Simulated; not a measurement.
System: a (100) slab cut from PbS (Fm-3m), ended by PbS planes, 24 atoms in the cell, the slab at its places in the relaxed adsorbed structure.

```yaml
crystal:
  lattice:
    - [8.39232, 0.00000, 0.00000]
    - [0.00000, 8.39232, 0.00000]
    - [0.00000, 0.00000, 24.32746]
  atoms:
    - { symbol: Pb, position: [0.25000, 0.25000, 0.32885] }
    - { symbol: Pb, position: [0.25000, 0.75000, 0.32885] }
    - { symbol: Pb, position: [0.75000, 0.25000, 0.32885] }
    - { symbol: Pb, position: [0.75000, 0.75000, 0.32885] }
    - { symbol: S, position: [0.50000, 0.50000, 0.32885] }
    - { symbol: S, position: [0.50000, 0.00000, 0.32885] }
    - { symbol: S, position: [0.00000, 0.50000, 0.32885] }
    - { symbol: S, position: [0.00000, 0.00000, 0.32885] }
    - { symbol: Pb, position: [0.49946, 0.49869, 0.44639] }
    - { symbol: Pb, position: [0.49946, 0.00130, 0.44639] }
    - { symbol: Pb, position: [0.99712, 0.49919, 0.44631] }
    - { symbol: Pb, position: [0.99712, 0.00081, 0.44631] }
    - { symbol: S, position: [0.74996, 0.75000, 0.44610] }
    - { symbol: S, position: [0.74972, 0.25000, 0.44252] }
    - { symbol: S, position: [0.25020, 0.75000, 0.44583] }
    - { symbol: S, position: [0.25003, 0.24999, 0.44599] }
    - { symbol: Pb, position: [0.73708, 0.74999, 0.56438] }
    - { symbol: Pb, position: [0.74304, 0.25002, 0.56671] }
    - { symbol: Pb, position: [0.23979, 0.75002, 0.56371] }
    - { symbol: Pb, position: [0.23642, 0.25001, 0.56392] }
    - { symbol: S, position: [0.01381, 0.00172, 0.56731] }
    - { symbol: S, position: [0.01379, 0.49828, 0.56731] }
    - { symbol: S, position: [0.51263, 0.99697, 0.56777] }
    - { symbol: S, position: [0.51263, 0.50301, 0.56777] }
```

Method: DFT PBE+D3(BJ), scalar-relativistic, plane waves, PAW, no spin polarisation, 2×2×1 k mesh, 420 eV cutoff, Gaussian smearing of 0.05 eV.

What does the potential across the slab give for the band edges against vacuum?

From the vacuum level at the right face the ionisation potential is 4.43 eV and the electron affinity 3.54 eV; at the left face they are 4.30 and 3.41 eV. The slab's gap, their difference before rounding, is 0.89 eV. The vacuum levels differ by 0.13 eV, so the slab carries a dipole along its normal. The outermost atoms are 5.8 Å apart, which leaves 18.5 Å of vacuum in a cell 24.3 Å high.

The atoms aren't at rest in this cell (largest force 0.4 eV/Å), so the relaxed material can differ. Spin-orbit coupling is left out, which matters for Pb.

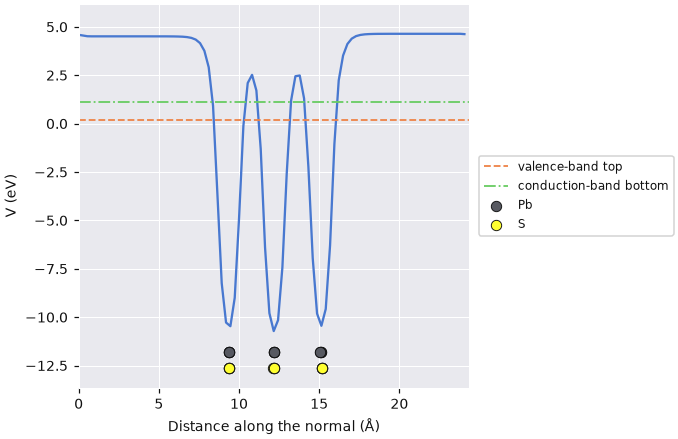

Plane-averaged electrostatic potential energy of an electron across the slab; circles at the bottom mark the heights of the atoms.

Cost: the PBE+D3(BJ) single point behind this (24 atoms in its input) took 22 s (wall time) on 4 threads of Arm Neoverse V1, with a peak memory of 4.7 GiB. Launch command: `dft run input.yaml --threads 4 --pin off --max-ram 12288MiB --backend cpu --events-out ev --progress --plain --runs-dir out`. The host was shared, and the program was a development build.
